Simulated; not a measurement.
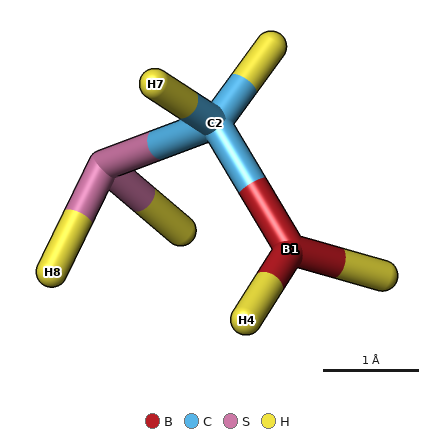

**Figure 1.** The structure (stick view, seen at a tilt; atoms are numbered from 1 in the order of the input).

## Single-point calculation, with input and output: CH6BS (charge +1)

The run: single-point calculation of CH6BS, charge +1. Method and program: RKS PBE0-D4/def2-TZVPP.

The geometry is a minimum found at another level. The geometry comes from this level: PBE0-D4/def2-TZVP.

## The input
```yaml
crystal:
  periodic: [false, false, false]
  atoms:
    - {symbol: B, position_ang: [-0.056719, -0.028689, -1.200292]}
    - {symbol: C, position_ang: [0.690464, -0.424750, 0.143726]}
    - {symbol: S, position_ang: [-0.292548, 0.264131, 1.497981]}
    - {symbol: H, position_ang: [-0.922401, -0.739880, -1.600371]}
    - {symbol: H, position_ang: [0.186850, 1.024505, -1.696985]}
    - {symbol: H, position_ang: [1.680386, 0.015210, 0.294779]}
    - {symbol: H, position_ang: [0.735060, -1.492704, 0.375798]}
    - {symbol: H, position_ang: [-1.533993, -0.145914, 1.138314]}
    - {symbol: H, position_ang: [-0.487098, 1.528082, 1.047060]}
basis:
  gaussian: {orbitals: def2-TZVPP}
total_charge: 1
hamiltonian: {xc: pbe0, dispersion: d4}
output: {orbitals: {seedname: orbitals}}
```

Run as:
```bash
dft run in.yaml --threads 2 --pin off --events-out ev --progress --plain --max-ram 4352MiB
```

## What the program printed
```
Functional definition: PBE0
  name "PBE0"
  cite "Adamo & Barone, J. Chem. Phys. 110, 6158 (1999) doi:10.1063/1.478522"
  cite "Perdew, Burke & Ernzerhof, Phys. Rev. Lett. 77, 3865 (1996) doi:10.1103/PhysRevLett.77.3865"
  parent pbe
  parameter a = 0.25
  parameter kappa = 0.804
  parameter beta = 0.06672455060314922
  exchange = (1 - a)*pbe_x(kappa = kappa, mu = beta*pi^2/3) + a*exact_x
  correlation = pbe_c(beta = beta)
1018 factors; their error is unknown
mean field evaluation 1: about -12623.4262 eV, gradient 6.1e1 eV
mean field evaluation 2: about -12617.0623 eV, gradient 7.4e1 eV
mean field evaluation 4: about -12632.4640 eV, gradient 3.3e0 eV
mean field evaluation 8: about -12632.4870 eV, gradient 2.7e-2 eV
mean field evaluation 16: about -12632.4862 eV, gradient 4.7e-5 eV
mean field -12632.48623630 eV, -464.2353065773 hartree, gradient 4.7e-5 eV, S^2 0.000000; 0 other end points of the search recorded, 0 dependent functions left out
reference -12632.48626709 eV, -464.2353077088 hartree; 16, 16 occupied and 172, 172 virtual orbitals, 1018 factors
Total energy: -12632.58739711 eV, -464.2390241685 hartree
```

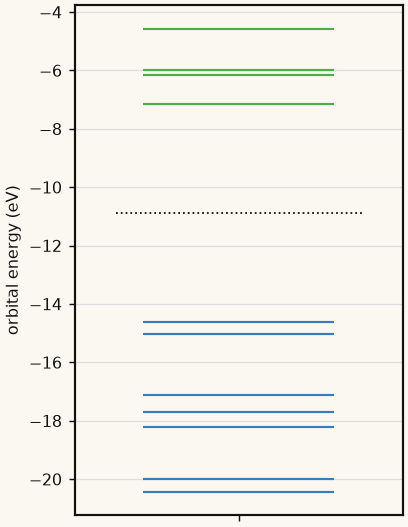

**Figure 2.** Orbital energies near the frontier; the dotted line parts filled from empty levels, and levels within 0.02 eV of each other stand side by side. Highest filled −14.61 eV, lowest empty −7.14 eV, 7.47 eV apart.

## Summary

| quantity | value |
| --- | --- |
| outcome | converged |
| total energy | −12632.5874 eV |
| mean-field energy | −12632.4863 eV |
| dispersion energy | −0.1011 eV |
| SCF solution under orbital rotations | stable |
| HOMO | −14.61 eV |
| LUMO | −7.14 eV |
| hardware | 2 threads of Arm Neoverse V2, 23 GiB of memory available, shared host |
| wall time | 2.2 s (CPU time 4.2 s) |
| peak memory | 0.37 GiB |
